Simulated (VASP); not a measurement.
Geometry relaxation of GaN (part 1 of 4)

- system: GaN (4 atoms in the cell)
- method: Kohn-Sham DFT of a periodic cell, PBE, VASP PAW PBE potentials, recommended, no spin polarisation (VASP 6.6.1)

The structure derives from an entry of the Crystallography Open Database.

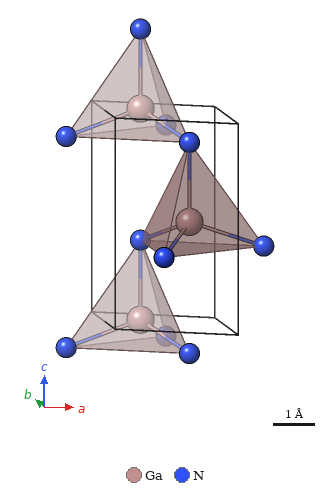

The starting structure (polyhedral view of the cell of the calculation, seen slightly off an axis; polyhedra are completed across the faces of the cell). An atom can appear more than once, as a periodic image.

INCAR
```
PREC = Accurate ; ENCUT = 520
EDIFF = 1E-7 ; ISMEAR = 0
SIGMA = 0.02 ; LREAL = F
LASPH = T ; NELM = 4
ALGO = Fast ; ISIF = 3
LWAVE = F ; LCHARG = F
GGA = PE ; IBRION = 2
NSW = 80 ; EDIFFG = -0.002
KPAR = 4
```

KPOINTS
```
Automatic mesh
0
Gamma
  12 12 6
```

POSCAR
```
GaN                                     
1.0
    3.2189731909      0.0000000000     -0.0000000000
   -1.6094865955      2.7877125533      0.0000000000
   -0.0000000000      0.0000000000      5.2451988833
  Ga              N             
     2     2
Direct
     0.3333333300000021    0.6666666699999979    0.9991434769830680
     0.6666666699999979    0.3333333300000021    0.4991434769830682
     0.3333333300000021    0.6666666699999979    0.3758565230169318
     0.6666666699999979    0.3333333300000021    0.8758565230169320
```

Launched with:
```bash
cat potpaw_PBE.64/Ga_d/POTCAR potpaw_PBE.64/N/POTCAR > POTCAR
mpirun -np 4 vasp_std > vasp.out
```

OSZICAR
```
N       E                     dE             d eps       ncg     rms          rms(c)
DAV:   1     0.276067806201E+03    0.27607E+03   -0.18472E+04  3526   0.302E+03
DAV:   2     0.843406440394E+01   -0.26763E+03   -0.25891E+03  3686   0.534E+02
DAV:   3    -0.267986774397E+02   -0.35233E+02   -0.34961E+02  3866   0.155E+02
DAV:   4    -0.282267022148E+02   -0.14280E+01   -0.14240E+01  4708   0.335E+01
   1 F= -.28226702E+02 E0= -.28226702E+02  d E =-.282267E+02
       N       E                     dE             d eps       ncg     rms          rms(c)
DAV:   1    -0.328037550556E+02   -0.60051E+01   -0.18852E+02  3878   0.387E+02    0.189E+01
RMM:   2    -0.257009568453E+02    0.71028E+01   -0.17104E+01  4019   0.481E+01    0.949E+00
RMM:   3    -0.236241600340E+02    0.20768E+01   -0.97654E+00  3892   0.378E+01    0.126E+00
RMM:   4    -0.235261602225E+02    0.98000E-01   -0.10752E+00  4042   0.948E+00
   2 F= -.23526160E+02 E0= -.23526160E+02  d E =0.470054E+01
       N       E                     dE             d eps       ncg     rms          rms(c)
DAV:   1    -0.315640016939E+02   -0.79398E+01   -0.95588E+01  4376   0.190E+02    0.173E+01
RMM:   2    -0.256989503354E+02    0.58651E+01   -0.14266E+01  3961   0.460E+01    0.753E+00
RMM:   3    -0.244781660857E+02    0.12208E+01   -0.28972E+00  4055   0.149E+01    0.224E+00
RMM:   4    -0.243937851753E+02    0.84381E-01   -0.38549E-01  4511   0.605E+00
   3 F= -.24393785E+02 E0= -.24393785E+02  d E =0.383292E+01
       N       E                     dE             d eps       ncg     rms          rms(c)
DAV:   1    -0.250283615655E+02   -0.55020E+00   -0.16013E+01  4046   0.992E+01    0.580E+00
RMM:   2    -0.243262243302E+02    0.70214E+00   -0.16703E+00  4092   0.160E+01    0.292E+00
RMM:   3    -0.241125132678E+02    0.21371E+00   -0.61408E-01  3816   0.982E+00    0.358E-01
RMM:   4    -0.241039328057E+02    0.85805E-02   -0.56629E-02  4036   0.243E+00
   4 F= -.24103933E+02 E0= -.24103933E+02  d E =0.412277E+01
       N       E                     dE             d eps       ncg     rms          rms(c)
DAV:   1    -0.244343740135E+02   -0.32186E+00   -0.33397E+00  4218   0.399E+01    0.291E+00
RMM:   2    -0.242523089227E+02    0.18207E+00   -0.40717E-01  4032   0.788E+00    0.135E+00
RMM:   3    -0.242125128052E+02    0.39796E-01   -0.13871E-01  3917   0.412E+00    0.262E-01
RMM:   4    -0.242114127922E+02    0.11000E-02   -0.13053E-02  4197   0.102E+00
   5 F= -.24211413E+02 E0= -.24211413E+02  d E =0.401529E+01
       N       E                     dE             d eps       ncg     rms          rms(c)
DAV:   1    -0.242012486921E+02    0.11264E-01   -0.29344E-02  4114   0.475E+00    0.293E-01
RMM:   2    -0.241989358297E+02    0.23129E-02   -0.56163E-03  4091   0.928E-01    0.129E-01
RMM:   3    -0.241985864845E+02    0.34935E-03   -0.12713E-03  4044   0.370E-01    0.513E-02
RMM:   4    -0.241985021800E+02    0.84305E-04   -0.25968E-04  4228   0.159E-01
   6 F= -.24198502E+02 E0= -.24198502E+02  d E =0.402820E+01
       N       E                     dE             d eps       ncg     rms          rms(c)
DAV:   1    -0.242044772787E+02   -0.58908E-02   -0.10888E-02  4154   0.244E+00    0.160E-01
RMM:   2    -0.242039496721E+02    0.52761E-03   -0.11842E-03  4081   0.422E-01    0.770E-02
RMM:   3    -0.242038144766E+02    0.13520E-03   -0.44674E-04  3901   0.240E-01    0.130E-02
RMM:   4    -0.242038118675E+02    0.26091E-05   -0.50000E-05  4303   0.649E-02
   7 F= -.24203812E+02 E0= -.24203812E+02  d E =0.402289E+01
       N       E                     dE             d eps       ncg     rms          rms(c)
DAV:   1    -0.270920326058E+02   -0.28882E+01   -0.38652E+01  4162   0.132E+02    0.105E+01
RMM:   2    -0.248771419341E+02    0.22149E+01   -0.55020E+00  4038   0.295E+01    0.476E+00
RMM:   3    -0.243633102039E+02    0.51383E+00   -0.12408E+00  3953   0.117E+01    0.112E+00
RMM:   4    -0.243401749295E+02    0.23135E-01   -0.16255E-01  4268   0.391E+00
   8 F= -.24340175E+02 E0= -.24340175E+02  d E =-.136363E+00
       N       E                     dE             d eps       ncg     rms          rms(c)
DAV:   1    -0.259180885656E+02   -0.15548E+01   -0.27516E+01  4088   0.130E+02    0.778E+00
RMM:   2    -0.246809680649E+02    0.12371E+01   -0.27216E+00  4083   0.203E+01    0.396E+00
RMM:   3    -0.242823210260E+02    0.39865E+00   -0.11446E+00  3823   0.132E+01    0.473E-01
RMM:   4    -0.242690044318E+02    0.13317E-01   -0.10491E-01  4015   0.326E+00
   9 F= -.24269004E+02 E0= -.24269004E+02  d E =-.651926E-01
       N       E                     dE             d eps       ncg     rms          rms(c)
DAV:   1    -0.248242862653E+02   -0.54197E+00   -0.70947E+00  4080   0.598E+01    0.435E+00
RMM:   2    -0.244262979588E+02    0.39799E+00   -0.91314E-01  4041   0.120E+01    0.203E+00
RMM:   3    -0.243326447708E+02    0.93653E-01   -0.26576E-01  3905   0.583E+00    0.388E-01
RMM:   4    -0.243292046777E+02    0.34401E-02   -0.26368E-02  4155   0.151E+00
  10 F= -.24329205E+02 E0= -.24329205E+02  d E =-.125393E+00
       N       E                     dE             d eps       ncg     rms          rms(c)
DAV:   1    -0.244000311654E+02   -0.67386E-01   -0.14491E+00  4010   0.293E+01    0.189E+00
RMM:   2    -0.243266349596E+02    0.73396E-01   -0.16463E-01  4058   0.512E+00    0.938E-01
RMM:   3    -0.243043432257E+02    0.22292E-01   -0.52106E-02  3804   0.285E+00    0.131E-01
RMM:   4    -0.243033537662E+02    0.98946E-03   -0.49310E-03  3973   0.713E-01
  11 F= -.24303354E+02 E0= -.24303354E+02  d E =-.995419E-01
       N       E                     dE             d eps       ncg     rms          rms(c)
DAV:   1    -0.243318098196E+02   -0.27467E-01   -0.25961E-01  4060   0.118E+01    0.820E-01
RMM:   2    -0.243178260996E+02    0.13984E-01   -0.30383E-02  4054   0.219E+00    0.395E-01
RMM:   3    -0.243140965487E+02    0.37296E-02   -0.10130E-02  3865   0.119E+00    0.640E-02
RMM:   4    -0.243139659893E+02    0.13056E-03   -0.95696E-04  4014   0.289E-01
  12 F= -.24313966E+02 E0= -.24313966E+02  d E =-.110154E+00
       N       E                     dE             d eps       ncg     rms          rms(c)
DAV:   1    -0.243128726213E+02    0.12239E-02   -0.29967E-03  4118   0.145E+00    0.915E-02
RMM:   2    -0.243126844270E+02    0.18819E-03   -0.43492E-04  4016   0.276E-01    0.442E-02
RMM:   3    -0.243126349083E+02    0.49519E-04   -0.10028E-04  3795   0.132E-01    0.880E-03
RMM:   4    -0.243126299005E+02    0.50079E-05   -0.85800E-06  4145   0.323E-02
  13 F= -.24312630E+02 E0= -.24312630E+02  d E =-.108818E+00
       N       E                     dE             d eps       ncg     rms          rms(c)
DAV:   1    -0.243917121451E+02   -0.79077E-01   -0.99655E-01  4120   0.226E+01    0.159E+00
RMM:   2    -0.243406617959E+02    0.51050E-01   -0.11783E-01  4075   0.424E+00    0.765E-01
RMM:   3    -0.243267539446E+02    0.13908E-01   -0.38478E-02  3880   0.225E+00    0.130E-01
RMM:   4    -0.243263599582E+02    0.39399E-03   -0.42349E-03  4125   0.626E-01
  14 F= -.24326360E+02 E0= -.24326360E+02  d E =-.137301E-01
       N       E                     dE             d eps       ncg     rms          rms(c)
DAV:   1    -0.243267527907E+02    0.11539E-05   -0.41115E-02  4058   0.513E+00    0.325E-01
RMM:   2    -0.243244773188E+02    0.22755E-02   -0.51746E-03  4022   0.938E-01    0.158E-01
RMM:   3    -0.243238441478E+02    0.63317E-03   -0.13649E-03  3798   0.478E-01    0.254E-02
RMM:   4    -0.243238032025E+02    0.40945E-04   -0.11721E-04  3969   0.111E-01
  15 F= -.24323803E+02 E0= -.24323803E+02  d E =-.111733E-01
       N       E                     dE             d eps       ncg     rms          rms(c)
DAV:   1    -0.243248407915E+02   -0.99664E-03   -0.50979E-03  4210   0.166E+00    0.116E-01
RMM:   2    -0.243245655724E+02    0.27522E-03   -0.58804E-04  4045   0.305E-01    0.563E-02
RMM:   3    -0.243244902320E+02    0.75340E-04   -0.20523E-04  3877   0.169E-01    0.890E-03
RMM:   4    -0.243244879289E+02    0.23032E-05   -0.20454E-05  4070   0.437E-02
  16 F= -.24324488E+02 E0= -.24324488E+02  d E =-.118580E-01
       N       E                     dE             d eps       ncg     rms          rms(c)
DAV:   1    -0.243249236259E+02   -0.43339E-03   -0.16502E-03  4296   0.891E-01    0.630E-02
RMM:   2    -0.243248440976E+02    0.79528E-04   -0.18094E-04  4076   0.163E-01    0.303E-02
RMM:   3    -0.243248234772E+02    0.20620E-04   -0.69659E-05  3912   0.916E-02    0.547E-03
RMM:   4    -0.243248232095E+02    0.26768E-06   -0.82704E-06  4285   0.275E-02
  17 F= -.24324823E+02 E0= -.24324823E+02  d E =-.121933E-01
       N       E                     dE             d eps       ncg     rms          rms(c)
DAV:   1    -0.243254525250E+02   -0.62905E-03   -0.30068E-03  4182   0.122E+00    0.863E-02
RMM:   2    -0.243253027431E+02    0.14978E-03   -0.33644E-04  4079   0.224E-01    0.417E-02
RMM:   3    -0.243252629087E+02    0.39834E-04   -0.12667E-04  3897   0.126E-01    0.724E-03
RMM:   4    -0.243252621885E+02    0.72018E-06   -0.14035E-05  4140   0.358E-02
  18 F= -.24325262E+02 E0= -.24325262E+02  d E =-.126323E-01
       N       E                     dE             d eps       ncg     rms          rms(c)
DAV:   1    -0.243255169936E+02   -0.25408E-03   -0.81393E-04  4478   0.607E-01    0.448E-02
RMM:   2    -0.243254766035E+02    0.40390E-04   -0.84810E-05  4023   0.110E-01    0.213E-02
RMM:   3    -0.243254670705E+02    0.95330E-05   -0.37167E-05  3949   0.637E-02    0.436E-03
RMM:   4    -0.243254667403E+02    0.33017E-06   -0.39869E-06  4212   0.194E-02
  19 F= -.24325467E+02 E0= -.24325467E+02  d E =-.128368E-01
       N       E                     dE             d eps       ncg     rms          rms(c)
DAV:   1    -0.243473340053E+02   -0.21867E-01   -0.29793E-01  4114   0.124E+01    0.864E-01
RMM:   2    -0.243323049780E+02    0.15029E-01   -0.35175E-02  4077   0.232E+00    0.418E-01
RMM:   3    -0.243281381165E+02    0.41669E-02   -0.11635E-02  3879   0.124E+00    0.698E-02
RMM:   4    -0.243280261537E+02    0.11196E-03   -0.13249E-03  4159   0.353E-01
  20 F= -.24328026E+02 E0= -.24328026E+02  d E =-.255941E-02
       N       E                     dE             d eps       ncg     rms          rms(c)
DAV:   1    -0.243370122006E+02   -0.88741E-02   -0.15905E-01  4094   0.945E+00    0.629E-01
RMM:   2    -0.243289049040E+02    0.81073E-02   -0.18562E-02  4062   0.171E+00    0.308E-01
RMM:   3    -0.243265689101E+02    0.23360E-02   -0.59886E-03  3865   0.932E-01    0.465E-02
RMM:   4    -0.243264812695E+02    0.87641E-04   -0.59864E-04  4020   0.241E-01
  21 F= -.24326481E+02 E0= -.24326481E+02  d E =-.101453E-02
       N       E                     dE             d eps       ncg     rms          rms(c)
DAV:   1    -0.243301602271E+02   -0.35913E-02   -0.40637E-02  4040   0.474E+00    0.323E-01
RMM:   2    -0.243280187241E+02    0.21415E-02   -0.48535E-03  4062   0.877E-01    0.157E-01
RMM:   3    -0.243274194050E+02    0.59932E-03   -0.15246E-03  3857   0.468E-01    0.246E-02
RMM:   4    -0.243273973122E+02    0.22093E-04   -0.15240E-04  4009   0.120E-01
  22 F= -.24327397E+02 E0= -.24327397E+02  d E =-.193057E-02
       N       E                     dE             d eps       ncg     rms          rms(c)
DAV:   1    -0.243273285831E+02    0.90822E-04   -0.14782E-03  3992   0.952E-01    0.628E-02
RMM:   2    -0.243272454501E+02    0.83133E-04   -0.18421E-04  4023   0.176E-01    0.306E-02
RMM:   3    -0.243272215221E+02    0.23928E-04   -0.51720E-05  3808   0.912E-02    0.474E-03
RMM:   4    -0.243272200420E+02    0.14801E-05   -0.44341E-06  3960   0.208E-02
  23 F= -.24327220E+02 E0= -.24327220E+02  d E =-.175330E-02
       N       E                     dE             d eps       ncg     rms          rms(c)
DAV:   1    -0.243273471042E+02   -0.12558E-03   -0.54247E-04  4166   0.543E-01    0.373E-02
RMM:   2    -0.243273188112E+02    0.28293E-04   -0.63531E-05  4063   0.997E-02    0.182E-02
RMM:   3    -0.243273110683E+02    0.77430E-05   -0.21231E-05  3864   0.544E-02    0.286E-03
RMM:   4    -0.243273108627E+02    0.20559E-06   -0.22048E-06  3963   0.146E-02
  24 F= -.24327311E+02 E0= -.24327311E+02  d E =-.184412E-02
       N       E                     dE             d eps       ncg     rms          rms(c)
DAV:   1    -0.243273415021E+02   -0.30434E-04   -0.65187E-05  4360   0.173E-01    0.124E-02
RMM:   2    -0.243273384675E+02    0.30346E-05   -0.70986E-06  4067   0.318E-02    0.592E-03
RMM:   3    -0.243273377901E+02    0.67744E-06   -0.28553E-06  3917   0.179E-02    0.116E-03
RMM:   4    -0.243273377875E+02    0.25557E-08   -0.36305E-07  2718   0.588E-03
  25 F= -.24327338E+02 E0= -.24327338E+02  d E =-.187105E-02
       N       E                     dE             d eps       ncg     rms          rms(c)
DAV:   1    -0.243311767416E+02   -0.38390E-02   -0.51758E-02  4138   0.518E+00    0.358E-01
RMM:   2    -0.243286091394E+02    0.25676E-02   -0.61113E-03  4081   0.965E-01    0.173E-01
RMM:   3    -0.243278981011E+02    0.71104E-03   -0.20485E-03  3886   0.520E-01    0.287E-02
RMM:   4    -0.243278826986E+02    0.15402E-04   -0.25831E-04  4313   0.155E-01
  26 F= -.24327883E+02 E0= -.24327883E+02  d E =-.544911E-03
       N       E                     dE             d eps       ncg     rms          rms(c)
DAV:   1    -0.243291467780E+02   -0.12487E-02   -0.24012E-02  4100   0.366E+00    0.244E-01
RMM:   2    -0.243279255896E+02    0.12212E-02   -0.28728E-03  4061   0.672E-01    0.119E-01
RMM:   3    -0.243275819637E+02    0.34363E-03   -0.90126E-04  3846   0.360E-01    0.183E-02
RMM:   4    -0.243275697758E+02    0.12188E-04   -0.10057E-04  4167   0.978E-02
  27 F= -.24327570E+02 E0= -.24327570E+02  d E =-.231988E-03
       N       E                     dE             d eps       ncg     rms          rms(c)
DAV:   1    -0.243281745199E+02   -0.59256E-03   -0.64058E-03  4076   0.188E+00    0.127E-01
RMM:   2    -0.243278425578E+02    0.33196E-03   -0.77091E-04  4068   0.349E-01    0.616E-02
RMM:   3    -0.243277518577E+02    0.90700E-04   -0.24207E-04  3849   0.186E-01    0.966E-03
RMM:   4    -0.243277489651E+02    0.28925E-05   -0.26682E-05  4158   0.498E-02
  28 F= -.24327749E+02 E0= -.24327749E+02  d E =-.411178E-03
       N       E                     dE             d eps       ncg     rms          rms(c)
DAV:   1    -0.243277326040E+02    0.19254E-04   -0.97577E-05  4016   0.252E-01    0.161E-02
RMM:   2    -0.243277269526E+02    0.56515E-05   -0.13281E-05  3985   0.479E-02    0.768E-03
RMM:   3    -0.243277254120E+02    0.15406E-05   -0.34976E-06  3712   0.241E-02    0.129E-03
RMM:   4    -0.243277252501E+02    0.16189E-06   -0.30357E-07  2274   0.562E-03
  29 F= -.24327725E+02 E0= -.24327725E+02  d E =-.387463E-03
       N       E                     dE             d eps       ncg     rms          rms(c)
DAV:   1    -0.243277424854E+02   -0.17073E-04   -0.52700E-05  4208   0.168E-01    0.115E-02
RMM:   2    -0.243277398104E+02    0.26751E-05   -0.63441E-06  4063   0.311E-02    0.561E-03
RMM:   3    -0.243277391415E+02    0.66887E-06   -0.20985E-06  3850   0.170E-02    0.892E-04
RMM:   4    -0.243277391399E+02    0.16007E-08   -0.27746E-07  2466   0.512E-03
  30 F= -.24327739E+02 E0= -.24327739E+02  d E =-.401352E-03
       N       E                     dE             d eps       ncg     rms          rms(c)
DAV:   1    -0.243285470967E+02   -0.80796E-03   -0.10820E-02  4104   0.235E+00    0.163E-01
RMM:   2    -0.243280246710E+02    0.52243E-03   -0.13189E-03  4083   0.448E-01    0.790E-02
RMM:   3    -0.243278786515E+02    0.14602E-03   -0.42970E-04  3889   0.236E-01    0.134E-02
RMM:   4    -0.243278761468E+02    0.25047E-05   -0.63260E-05  4409   0.764E-02
  31 F= -.24327876E+02 E0= -.24327876E+02  d E =-.137007E-03
       N       E                     dE             d eps       ncg     rms          rms(c)
DAV:   1    -0.243280788025E+02   -0.20015E-03   -0.42581E-03  4046   0.153E+00    0.103E-01
RMM:   2    -0.243278664156E+02    0.21239E-03   -0.53274E-04  4071   0.289E-01    0.501E-02
RMM:   3    -0.243278047444E+02    0.61671E-04   -0.15709E-04  3867   0.150E-01    0.801E-03
RMM:   4    -0.243278025457E+02    0.21987E-05   -0.20316E-05  4277   0.439E-02
  32 F= -.24327803E+02 E0= -.24327803E+02  d E =-.634058E-04
       N       E                     dE             d eps       ncg     rms          rms(c)
DAV:   1    -0.243279273514E+02   -0.12261E-03   -0.12674E-03  4016   0.827E-01    0.563E-02
RMM:   2    -0.243278635494E+02    0.63802E-04   -0.15774E-04  4075   0.157E-01    0.274E-02
RMM:   3    -0.243278459368E+02    0.17613E-04   -0.47903E-05  3871   0.818E-02    0.443E-03
RMM:   4    -0.243278455002E+02    0.43661E-06   -0.61836E-06  4262   0.239E-02
  33 F= -.24327846E+02 E0= -.24327846E+02  d E =-.106360E-03
       N       E                     dE             d eps       ncg     rms          rms(c)
DAV:   1    -0.243278433292E+02    0.26076E-05   -0.30824E-06  4272   0.447E-02    0.266E-03
RMM:   2    -0.243278431838E+02    0.14543E-06   -0.62091E-07  3459   0.100E-02    0.117E-03
RMM:   3    -0.243278431412E+02    0.42598E-07   -0.12319E-07  1906   0.435E-03
  34 F= -.24327843E+02 E0= -.24327843E+02  d E =-.104001E-03
       N       E                     dE             d eps       ncg     rms          rms(c)
DAV:   1    -0.243282887903E+02   -0.44561E-03   -0.65787E-03  4128   0.183E+00    0.126E-01
RMM:   2    -0.243279772622E+02    0.31153E-03   -0.80576E-04  4090   0.350E-01    0.608E-02
RMM:   3    -0.243278918083E+02    0.85454E-04   -0.25954E-04  3888   0.184E-01    0.102E-02
RMM:   4    -0.243278911194E+02    0.68892E-06   -0.43105E-05  4454   0.617E-02
  35 F= -.24327891E+02 E0= -.24327891E+02  d E =-.479782E-04
       N       E                     dE             d eps       ncg     rms          rms(c)
DAV:   1    -0.243280658275E+02   -0.17402E-03   -0.32037E-03  4088   0.132E+00    0.877E-02
RMM:   2    -0.243279102136E+02    0.15561E-03   -0.40205E-04  4077   0.250E-01    0.424E-02
RMM:   3    -0.243278667165E+02    0.43497E-04   -0.11979E-04  3868   0.130E-01    0.682E-03
RMM:   4    -0.243278655007E+02    0.12158E-05   -0.17495E-05  4387   0.397E-02
  36 F= -.24327866E+02 E0= -.24327866E+02  d E =-.223595E-04
       N       E                     dE             d eps       ncg     rms          rms(c)
DAV:   1    -0.243279268569E+02   -0.60140E-04   -0.74367E-04  4058   0.635E-01    0.425E-02
RMM:   2    -0.243278900972E+02    0.36760E-04   -0.93617E-05  4071   0.121E-01    0.205E-02
RMM:   3    -0.243278805196E+02    0.95777E-05   -0.28056E-05  3866   0.627E-02    0.331E-03
RMM:   4    -0.243278803504E+02    0.16915E-06   -0.39537E-06  4308   0.187E-02
  37 F= -.24327880E+02 E0= -.24327880E+02  d E =-.372092E-04
       N       E                     dE             d eps       ncg     rms          rms(c)
DAV:   1    -0.243278793073E+02    0.12123E-05   -0.17272E-05  4016   0.103E-01    0.650E-03
```

The PBE cell relaxation behind this (4 atoms in its input) took 7.3 min on 4 MPI ranks of Intel Xeon Platinum 8259CL (Skylake/Cascade Lake). The host was shared, so the time is rough.
